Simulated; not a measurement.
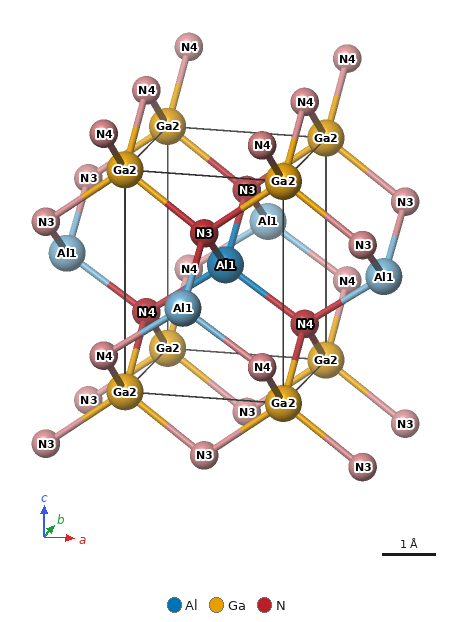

**Figure 1.** The starting structure (ball-and-stick view of the cell of the calculation, seen slightly off an axis; neighbours outside the cell are drawn fainter; atoms are numbered from 1 in the order of the input).

Geometry relaxation of AlGaN₂ (part 1 of 2)

The run: geometry relaxation of AlGaN₂ (P-4m2, 4 atoms in the cell). Method and program: DFT PBEsol, scalar-relativistic, plane waves, PAW, no spin polarisation.

The structure derives from a Materials Project entry. It belongs to a series of runs on one base structure; here: relaxed at 7 GPa. Figures and captions count atoms from 1; the log counts them from 0 in places.

### The input
```yaml
crystal:
  lattice:
    - [3.1425811716, 0.0, 0.0]
    - [0.0, 3.1425811716, 0.0]
    - [0.0, 0.0, 4.4232051954]
  atoms:
    - { symbol: Al, position: [0.5, 0.5, 0.5] }
    - { symbol: Ga, position: [0.0, 0.0, 0.0] }
    - { symbol: "N", position: [0.5, 0.0, 0.7396430021] }
    - { symbol: "N", position: [0.0, 0.5, 0.2603569979] }
basis:
  ecutwfc: 420
kpoints:
  mp_grid: { grid: [8, 8, 6] }
hamiltonian:
  xc: pbesol
scf:
  occupations: { method: fixed }
output:
  forces: true
  stress: true
  eigenvalues: true
  write_density: true
  write_potential: true
  elf: true
  volumetric_format: npy
relax:
  adjacent_minimum: "off"
  f_tol: 0.001
  max_steps: 60
  cell: { stress_tol: 0.02, p_target: 7.0 }
```

Launch command:
```bash
dft run input.yaml --threads 1 --pin off --max-ram 3072MiB --backend cpu --events-out ev --progress --plain --runs-dir out
```

### Output
```
Engine: dft, x86_64-unknown-linux-gnu
Pseudopotentials: kind: paw
Pseudopotential: Al, paw, valence charge 3, recommended cutoff 420 eV (normal), Al.paw
Pseudopotential: Ga, paw, valence charge 13, recommended cutoff 420 eV (normal), Ga.paw
Pseudopotential: N, paw, valence charge 5, recommended cutoff 420 eV (normal), N.paw
Functional definition: PBEsol
  exchange = pbesol_x
  correlation = pbesol_c
Crystal: 4 atoms, lattice volume = 43.683 Å³
Basis set: ecut = 420 eV, 855 PW (Γ), exchange–correlation on 48×48×60 points (8 copies of the dense FFT grid, shifted against one another)
Bands: 17, of which v1, the nominal top of the filled ones, is band 13 counted from 1 (12 counted from 0)
Symmetry: 8 space group operations
Space group: P-4m2 (ITA 115), of the structure as read, at distance tolerance 3.5e-5 Å
k-points: 60 of 384 (time reversal used)
Non-local potential: Al, projectors of the file, l = 0: 2, l = 1: 2, l = 2: 1
Non-local potential: Ga, projectors of the file, l = 0: 2, l = 1: 2, l = 2: 3, l = 3: 1
Non-local potential: N, projectors of the file, l = 0: 2, l = 1: 2, l = 2: 1
PAW form: soft (Blöchl's): semilocal exchange-correlation on the pseudo side does not see the compensation charge
PAW frozen core: Al, regenerated for the run's functional, and the local potential with it (the file was generated under x = pbe(κ = 0.804, μ = 0.2195149727645171), c = pbe(β = 0.06672455060314922))
PAW frozen core: Ga, regenerated for the run's functional, and the local potential with it (the file was generated under x = pbe(κ = 0.804, μ = 0.2195149727645171), c = pbe(β = 0.06672455060314922))
PAW frozen core: N, regenerated for the run's functional, and the local potential with it (the file was generated under x = pbe(κ = 0.804, μ = 0.2195149727645171), c = pbe(β = 0.06672455060314922))
PAW one-centre angular grid: Al, 110 points (default); XC on 64 Gauss nodes
PAW one-centre angular grid: Ga, 590 points (default); XC on 64 Gauss nodes
PAW one-centre angular grid: N, 110 points (default); XC on 64 Gauss nodes
Initial density: superposition of atomic densities (neutral atoms: chi_scale 0, normalization atom), corrected by the library's trained network
Initial wavefunctions: pseudopotential atomic-orbital guess
Functional: x = pbesol(κ = 0.804, μ = 0.12345679012345678), c = pbesol(β = 0.046)
SCF iter   1: F=—  HF=-5028.759546 eV  |F-HF|=—  |Δ(HF+E_count)|=         —  Δρ=1.12e-2  dr2=5.56e-2  ethr=1.77e-3  ⟨swp⟩=4.8  Hψ=4395  notcnv=0  defer=92
preconditioner: auto → none  [insulator: Δε(μ)=2.693 eV  Ē_g=15.528 eV  n_scr=14 (ndim 8)  ℏωp=28.6 eV  f_vac=0.000  ε∞_Penn≈4.4]
SCF iter   2: F=—  HF=-5028.746389 eV  |F-HF|=—  |Δ(HF+E_count)|=   1.32e-2  Δρ=4.83e-3  dr2=8.89e-3  ethr=2.14e-4  ⟨swp⟩=2.2  Hψ=2013  notcnv=0  defer=120
SCF iter   3: F=—  HF=-5028.743714 eV  |F-HF|=—  |Δ(HF+E_count)|=   2.68e-3  Δρ=6.05e-4  dr2=9.35e-5  ethr=3.42e-5  ⟨swp⟩=2.0  Hψ=1500  notcnv=0  defer=120
SCF iter   4: F=—  HF=-5028.743710 eV  |F-HF|=—  |Δ(HF+E_count)|=   3.92e-6  Δρ=2.70e-4  dr2=1.45e-5  ethr=3.59e-7  ⟨swp⟩=2.8  Hψ=1824  notcnv=0  defer=30
SCF iter   5: F=—  HF=-5028.743711 eV  |F-HF|=—  |Δ(HF+E_count)|=   6.78e-7  Δρ=4.15e-5  dr2=2.89e-7  ethr=5.59e-8  ⟨swp⟩=2.6  Hψ=1938  notcnv=0  defer=32
SCF iter   6: F=-5028.743711 eV  HF=-5028.743711 eV  |F-HF|=1.82e-8  |Δ(HF+E_count)|=   2.03e-7  Δρ=1.26e-5  dr2=3.39e-8  ethr=3.85e-10  ⟨swp⟩=9.3  Hψ=7448  notcnv=0
SCF 1 converged in 6 iterations: F = -5028.743711 eV  dr2 = 3.39e-8
  greatest PAW one-centre occupation: 0.995 electrons in one spin orbital (limit 2), on the Ga atom at site 1 (counted from 0), in its partial waves of l = 2
relax step   1: F+E_penalty+E_count = -5028.74371073 eV  Δ(F+E_penalty+E_count) = +0.000e0 eV  max|allowed force component| = 7.358e-4 eV/Å  Δτ_max = 0.0000 Å  P = -0.001 GPa  Ω = 43.683 Å³  (6 SCF iters, dr2 threshold 1.00e-7 eV, accepted)
Crystal: 4 atoms, lattice volume = 42.830 Å³
Initial density: handed on by an earlier stage of this run
Initial wavefunctions: those handed on with the density
iter 1 solved again at ethr=3.19e-5 eV; its pass at ethr=3.10e-3 eV (dr2=8.30e-3 eV) is discarded
SCF iter   1: F=—  HF=-5028.738235 eV  |F-HF|=—  |Δ(HF+E_count)|=         —  Δρ=4.19e-3  dr2=8.46e-3  ethr=3.19e-5  ⟨swp⟩=1.0  Hψ=5305  notcnv=0  defer=116
preconditioner: auto → none  [insulator: Δε(μ)=2.954 eV  Ē_g=15.719 eV  n_scr=14 (ndim 8)  ℏωp=28.9 eV  f_vac=0.000  ε∞_Penn≈4.4]
SCF iter   2: F=—  HF=-5028.736184 eV  |F-HF|=—  |Δ(HF+E_count)|=   2.05e-3  Δρ=2.05e-3  dr2=1.39e-3  ethr=3.19e-5  ⟨swp⟩=2.0  Hψ=1760  notcnv=0  defer=120
SCF iter   3: F=—  HF=-5028.735784 eV  |F-HF|=—  |Δ(HF+E_count)|=   4.00e-4  Δρ=4.07e-4  dr2=4.63e-5  ethr=5.35e-6  ⟨swp⟩=2.0  Hψ=1505  notcnv=0  defer=120
SCF iter   4: F=—  HF=-5028.735785 eV  |F-HF|=—  |Δ(HF+E_count)|=   4.79e-7  Δρ=1.23e-4  dr2=5.49e-6  ethr=1.78e-7  ⟨swp⟩=2.0  Hψ=1754  notcnv=0
SCF iter   5: F=-5028.735781 eV  HF=-5028.735781 eV  |F-HF|=1.58e-8  |Δ(HF+E_count)|=   4.08e-6  Δρ=2.28e-5  dr2=1.20e-7  ethr=1.54e-9  ⟨swp⟩=8.0  Hψ=7982  notcnv=0
SCF 2 converged in 5 iterations: F = -5028.735781 eV  dr2 = 1.20e-7
relax step   2: F+E_penalty+E_count = -5028.73578058 eV  Δ(F+E_penalty+E_count) = +7.930e-3 eV  max|allowed force component| = 3.131e-2 eV/Å  Δτ_max = 0.0011 Å  P = +4.093 GPa  Ω = 42.830 Å³  energy of the carried Pulay correction = +2.816e-3 eV  (5 SCF iters, dr2 threshold 4.00e-7 eV, accepted)
Crystal: 4 atoms, lattice volume = 42.245 Å³
Basis set: ecut = 420 eV, 823 PW (Γ), exchange–correlation on 48×48×60 points (8 copies of the dense FFT grid, shifted against one another)
iter 1 solved again at ethr=1.58e-5 eV; its pass at ethr=3.10e-3 eV (dr2=4.12e-3 eV) is discarded
SCF iter   1: F=—  HF=-5028.718584 eV  |F-HF|=—  |Δ(HF+E_count)|=         —  Δρ=2.96e-3  dr2=4.21e-3  ethr=1.58e-5  ⟨swp⟩=1.1  Hψ=4576  notcnv=0  defer=117
preconditioner: auto → none  [insulator: Δε(μ)=3.045 eV  Ē_g=15.813 eV  n_scr=14 (ndim 8)  ℏωp=29.1 eV  f_vac=0.000  ε∞_Penn≈4.4]
SCF iter   2: F=—  HF=-5028.717529 eV  |F-HF|=—  |Δ(HF+E_count)|=   1.06e-3  Δρ=1.42e-3  dr2=6.50e-4  ethr=1.58e-5  ⟨swp⟩=2.1  Hψ=1761  notcnv=0  defer=120
SCF iter   3: F=—  HF=-5028.717341 eV  |F-HF|=—  |Δ(HF+E_count)|=   1.88e-4  Δρ=3.01e-4  dr2=2.44e-5  ethr=2.50e-6  ⟨swp⟩=2.0  Hψ=1505  notcnv=0  defer=113
SCF iter   4: F=—  HF=-5028.717340 eV  |F-HF|=—  |Δ(HF+E_count)|=   1.11e-6  Δρ=9.04e-5  dr2=2.46e-6  ethr=9.39e-8  ⟨swp⟩=2.0  Hψ=1726  notcnv=0
SCF iter   5: F=-5028.717338 eV  HF=-5028.717338 eV  |F-HF|=3.39e-9  |Δ(HF+E_count)|=   2.08e-6  Δρ=1.71e-5  dr2=6.91e-8  ethr=1.54e-9  ⟨swp⟩=9.9  Hψ=9128  notcnv=0
SCF 3 converged in 5 iterations: F = -5028.717338 eV  dr2 = 6.91e-8
  greatest PAW one-centre occupation: 0.996 electrons in one spin orbital (limit 2), on the Ga atom at site 1 (counted from 0), in its partial waves of l = 2
relax step   3: F+E_penalty+E_count = -5028.71733781 eV  Δ(F+E_penalty+E_count) = +1.844e-2 eV  max|allowed force component| = 8.680e-3 eV/Å  Δτ_max = 0.0011 Å  P = +7.136 GPa  Ω = 42.245 Å³  energy of the carried Pulay correction = +4.782e-3 eV  (5 SCF iters, dr2 threshold 4.00e-7 eV, accepted)
Crystal: 4 atoms, lattice volume = 42.270 Å³
iter 1 solved again at ethr=3.69e-8 eV; its pass at ethr=3.10e-3 eV (dr2=9.59e-6 eV) is discarded
SCF iter   1: F=—  HF=-5028.718386 eV  |F-HF|=—  |Δ(HF+E_count)|=         —  Δρ=1.47e-4  dr2=9.75e-6  ethr=3.69e-8  ⟨swp⟩=1.0  Hψ=4448  notcnv=0
preconditioner: auto → none  [insulator: Δε(μ)=3.016 eV  Ē_g=15.801 eV  n_scr=14 (ndim 8)  ℏωp=29.1 eV  f_vac=0.000  ε∞_Penn≈4.4]
SCF iter   2: F=—  HF=-5028.718380 eV  |F-HF|=—  |Δ(HF+E_count)|=   6.26e-6  Δρ=6.39e-5  dr2=1.34e-6  ethr=3.69e-8  ⟨swp⟩=2.0  Hψ=1639  notcnv=0
SCF iter   3: F=-5028.718379 eV  HF=-5028.718379 eV  |F-HF|=1.18e-8  |Δ(HF+E_count)|=   3.96e-7  Δρ=1.18e-5  dr2=3.99e-8  ethr=1.96e-10  ⟨swp⟩=7.8  Hψ=7602  notcnv=0
SCF 4 converged in 3 iterations: F = -5028.718379 eV  dr2 = 3.99e-8
relax step   4: F+E_penalty+E_count = -5028.71837946 eV  Δ(F+E_penalty+E_count) = -1.042e-3 eV  max|allowed force component| = 1.398e-3 eV/Å  Δτ_max = 0.0003 Å  P = +6.998 GPa  Ω = 42.270 Å³  energy of the carried Pulay correction = +4.696e-3 eV  (3 SCF iters, dr2 threshold 5.10e-8 eV, accepted)
iter 1 solved again at ethr=2.78e-10 eV; its pass at ethr=3.10e-3 eV (dr2=7.23e-8 eV) is discarded
SCF iter   1: F=—  HF=-5028.718378 eV  |F-HF|=—  |Δ(HF+E_count)|=         —  Δρ=1.50e-5  dr2=8.56e-8  ethr=2.78e-10  ⟨swp⟩=2.2  Hψ=5102  notcnv=0
preconditioner: auto → none  [insulator: Δε(μ)=3.017 eV  Ē_g=15.802 eV  n_scr=14 (ndim 8)  ℏωp=29.1 eV  f_vac=0.000  ε∞_Penn≈4.4]
SCF iter   2: F=—  HF=-5028.718375 eV  |F-HF|=—  |Δ(HF+E_count)|=   3.65e-6  Δρ=7.83e-6  dr2=1.42e-8  ethr=2.78e-10  ⟨swp⟩=2.0  Hψ=1527  notcnv=0
SCF iter   3: F=—  HF=-5028.718375 eV  |F-HF|=—  |Δ(HF+E_count)|=  8.14e-10  Δρ=2.51e-6  dr2=2.81e-9  ethr=5.48e-11  ⟨swp⟩=2.0  Hψ=1359  notcnv=0
SCF iter   4: F=—  HF=-5028.718375 eV  |F-HF|=—  |Δ(HF+E_count)|=  4.37e-10  Δρ=7.53e-7  dr2=1.94e-10  ethr=1.08e-11  ⟨swp⟩=2.1  Hψ=1572  notcnv=0
SCF iter   5: F=-5028.718375 eV  HF=-5028.718375 eV  |F-HF|=2.73e-12  |Δ(HF+E_count)|=  4.37e-11  Δρ=2.09e-7  dr2=8.86e-12  ethr=1.00e-12  ⟨swp⟩=6.7  Hψ=5463  notcnv=0
SCF 5 converged in 5 iterations: F = -5028.718375 eV  dr2 = 8.86e-12
relax step   5: F+E_penalty+E_count = -5028.71837474 eV  Δ(F+E_penalty+E_count) = +4.724e-6 eV  max|allowed force component| = 3.108e-4 eV/Å  Δτ_max = 0.0000 Å  P = +6.998 GPa  Ω = 42.270 Å³  energy of the carried Pulay correction = +4.696e-3 eV  (5 SCF iters, dr2 threshold 1.22e-10 eV, accepted)
Initial wavefunctions: pseudopotential atomic-orbital guess (no wavefunctions were taken with the density)
iter 1 solved again at ethr=2.24e-8 eV; its pass at ethr=3.10e-3 eV (dr2=5.81e-6 eV) is discarded
SCF iter   1: F=—  HF=-5028.714386 eV  |F-HF|=—  |Δ(HF+E_count)|=         —  Δρ=1.80e-4  dr2=2.05e-6  ethr=2.24e-8  ⟨swp⟩=3.0  Hψ=7281  notcnv=0  defer=119
SCF iter   2: F=—  HF=-5028.714385 eV  |F-HF|=—  |Δ(HF+E_count)|=   1.06e-6  Δρ=8.96e-5  dr2=7.35e-7  ethr=7.90e-9  ⟨swp⟩=2.1  Hψ=1723  notcnv=0  defer=16
SCF iter   3: F=—  HF=-5028.714386 eV  |F-HF|=—  |Δ(HF+E_count)|=   7.62e-7  Δρ=3.57e-5  dr2=1.92e-7  ethr=2.83e-9  ⟨swp⟩=2.5  Hψ=1699  notcnv=0  defer=16
SCF iter   4: F=—  HF=-5028.714386 eV  |F-HF|=—  |Δ(HF+E_count)|=   5.33e-8  Δρ=3.20e-6  dr2=1.45e-9  ethr=7.39e-10  ⟨swp⟩=2.0  Hψ=1766  notcnv=0  defer=16
SCF iter   5: F=—  HF=-5028.714386 eV  |F-HF|=—  |Δ(HF+E_count)|=  7.53e-10  Δρ=1.13e-6  dr2=2.21e-10  ethr=5.58e-12  ⟨swp⟩=2.0  Hψ=1705  notcnv=0  defer=16
SCF iter   6: F=—  HF=-5028.714386 eV  |F-HF|=—  |Δ(HF+E_count)|=  7.64e-11  Δρ=1.80e-7  dr2=7.41e-12  ethr=1.00e-12  ⟨swp⟩=2.0  Hψ=1697  notcnv=0  defer=16
SCF iter   7: F=-5028.714386 eV  HF=-5028.714386 eV  |F-HF|=9.09e-13  |Δ(HF+E_count)|=  3.64e-12  Δρ=4.57e-8  dr2=3.08e-13  ethr=1.00e-12  ⟨swp⟩=7.1  Hψ=5588  notcnv=0
SCF 6 converged in 7 iterations: F = -5028.714386 eV  dr2 = 3.08e-13
relax step   6: F+E_penalty+E_count = -5028.71438616 eV  Δ(F+E_penalty+E_count) = +3.989e-3 eV  max|allowed force component| = 7.535e-4 eV/Å  Δτ_max = 0.0000 Å  P = +6.844 GPa  Ω = 42.270 Å³  stress off target by 1.61e-1 GPa  SCF on the basis re-selected at this cell (its energy is not comparable with the rows above)  (7 SCF iters)
basis re-selected at this cell: Δ(F+E_penalty+E_count) = +3.989e-3 eV, ΔP = -0.155 GPa vs the last step (what re-selecting the basis moved, of the pressure what is left beyond the Pulay correction that the steps carried, after the strain that the cell walked since its last selection, with what the two solves' SCF thresholds leave and, on support functions, any second-order correction that the steps lacked; it is no measure of the basis error at this ecutwfc). This SCF's stress stands 1.61e-1 GPa from its target on what of the cell is left free (relax.cell.stress_tol is 2.00e-2 GPa) and its largest allowed force component is 7.54e-4 eV/Å (relax.f_tol is 1.00e-3 eV/Å): not within both, so this SCF does not close the relaxation
Crystal: 4 atoms, lattice volume = 42.241 Å³
iter 1 solved again at ethr=4.04e-8 eV; its pass at ethr=3.10e-3 eV (dr2=1.05e-5 eV) is discarded
SCF iter   1: F=—  HF=-5028.713239 eV  |F-HF|=—  |Δ(HF+E_count)|=         —  Δρ=1.50e-4  dr2=1.07e-5  ethr=4.04e-8  ⟨swp⟩=1.0  Hψ=4435  notcnv=0
preconditioner: auto → none  [insulator: Δε(μ)=3.024 eV  Ē_g=15.807 eV  n_scr=14 (ndim 8)  ℏωp=29.1 eV  f_vac=0.000  ε∞_Penn≈4.4]
SCF iter   2: F=—  HF=-5028.713233 eV  |F-HF|=—  |Δ(HF+E_count)|=   6.42e-6  Δρ=7.12e-5  dr2=1.64e-6  ethr=4.04e-8  ⟨swp⟩=2.0  Hψ=1629  notcnv=0
SCF iter   3: F=-5028.713232 eV  HF=-5028.713232 eV  |F-HF|=1.18e-8  |Δ(HF+E_count)|=   4.78e-7  Δρ=1.51e-5  dr2=6.14e-8  ethr=2.50e-10  ⟨swp⟩=7.7  Hψ=7609  notcnv=0
SCF 7 converged in 3 iterations: F = -5028.713232 eV  dr2 = 6.14e-8
relax step   7: F+E_penalty+E_count = -5028.71323212 eV  Δ(F+E_penalty+E_count) = +1.154e-3 eV  max|allowed force component| = 3.575e-4 eV/Å  Δτ_max = 0.0001 Å  P = +6.998 GPa  Ω = 42.241 Å³  energy of the carried Pulay correction = +9.763e-5 eV  (3 SCF iters, dr2 threshold 6.51e-8 eV, accepted)
iter 1 solved again at ethr=2.36e-8 eV; its pass at ethr=3.10e-3 eV (dr2=6.13e-6 eV) is discarded
SCF iter   1: F=—  HF=-5028.713166 eV  |F-HF|=—  |Δ(HF+E_count)|=         —  Δρ=1.60e-5  dr2=6.27e-8  ethr=2.36e-8  ⟨swp⟩=3.0  Hψ=7279  notcnv=0  defer=119
preconditioner: auto → none  [insulator: Δε(μ)=3.022 eV  Ē_g=15.807 eV  n_scr=14 (ndim 8)  ℏωp=29.1 eV  f_vac=0.000  ε∞_Penn≈4.4]
SCF iter   2: F=—  HF=-5028.713166 eV  |F-HF|=—  |Δ(HF+E_count)|=   3.00e-7  Δρ=7.79e-6  dr2=1.35e-8  ethr=2.41e-10  ⟨swp⟩=2.2  Hψ=1689  notcnv=0  defer=16
SCF iter   3: F=—  HF=-5028.713166 eV  |F-HF|=—  |Δ(HF+E_count)|=   1.94e-9  Δρ=2.72e-6  dr2=2.67e-9  ethr=5.20e-11  ⟨swp⟩=2.0  Hψ=1678  notcnv=0  defer=16
SCF iter   4: F=—  HF=-5028.713166 eV  |F-HF|=—  |Δ(HF+E_count)|=   1.22e-9  Δρ=4.94e-7  dr2=9.36e-11  ethr=1.03e-11  ⟨swp⟩=2.0  Hψ=1777  notcnv=0  defer=16
SCF iter   5: F=-5028.713166 eV  HF=-5028.713166 eV  |F-HF|=0.00e0  |Δ(HF+E_count)|=  1.00e-11  Δρ=1.45e-7  dr2=3.99e-12  ethr=1.00e-12  ⟨swp⟩=6.2  Hψ=6268  notcnv=0
SCF 8 converged in 5 iterations: F = -5028.713166 eV  dr2 = 3.99e-12
relax step   8: F+E_penalty+E_count = -5028.71316604 eV  Δ(F+E_penalty+E_count) = +6.609e-5 eV  max|allowed force component| = 4.757e-4 eV/Å  Δτ_max = 0.0000 Å  P = +6.996 GPa  Ω = 42.241 Å³  stress off target by 6.39e-3 GPa  SCF on the basis re-selected at this cell (its energy is not comparable with the rows above)  (5 SCF iters)
```

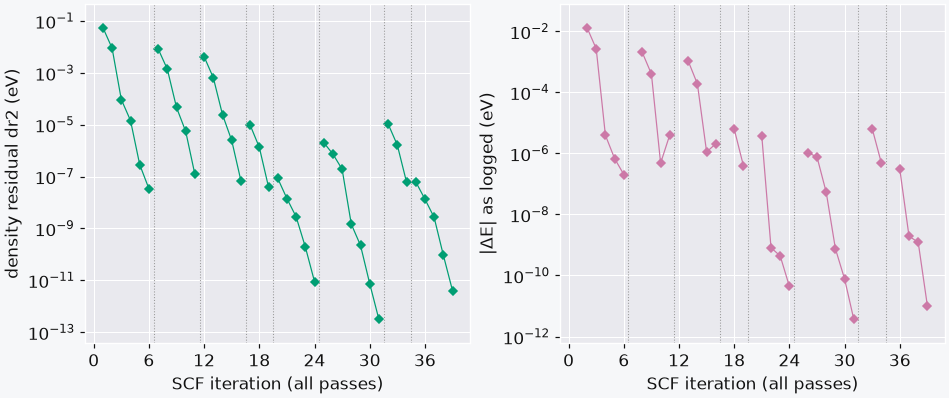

**Figure 2.** Convergence of the self-consistent field: density residual dr2 and size of the energy change against the SCF iteration. The dotted lines part the SCF passes of the relaxation: geometry steps, rejected trials and re-solves on a re-selected basis. The 8 passes take 3 to 7 iterations each, 39 in all.

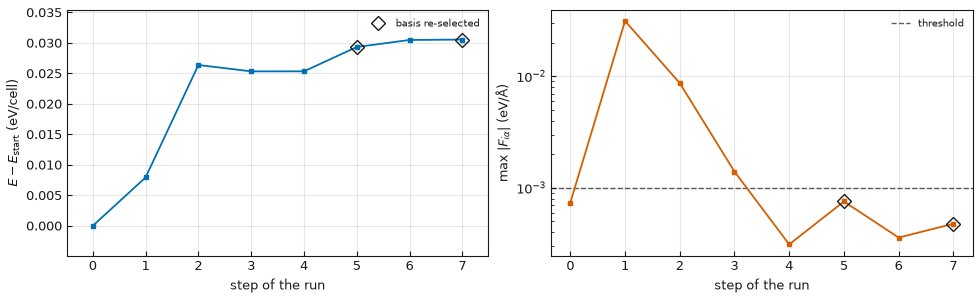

**Figure 3.** Progress of the relaxation, step by step (the first geometry is step 0 here and step 1 in the log).

The PBEsol cell relaxation behind this (4 atoms in its input) took 20 s on one thread of Intel Xeon Platinum 8488C (Sapphire Rapids), with a peak memory of 0.42 GiB. The host was shared, and the program was a development build.
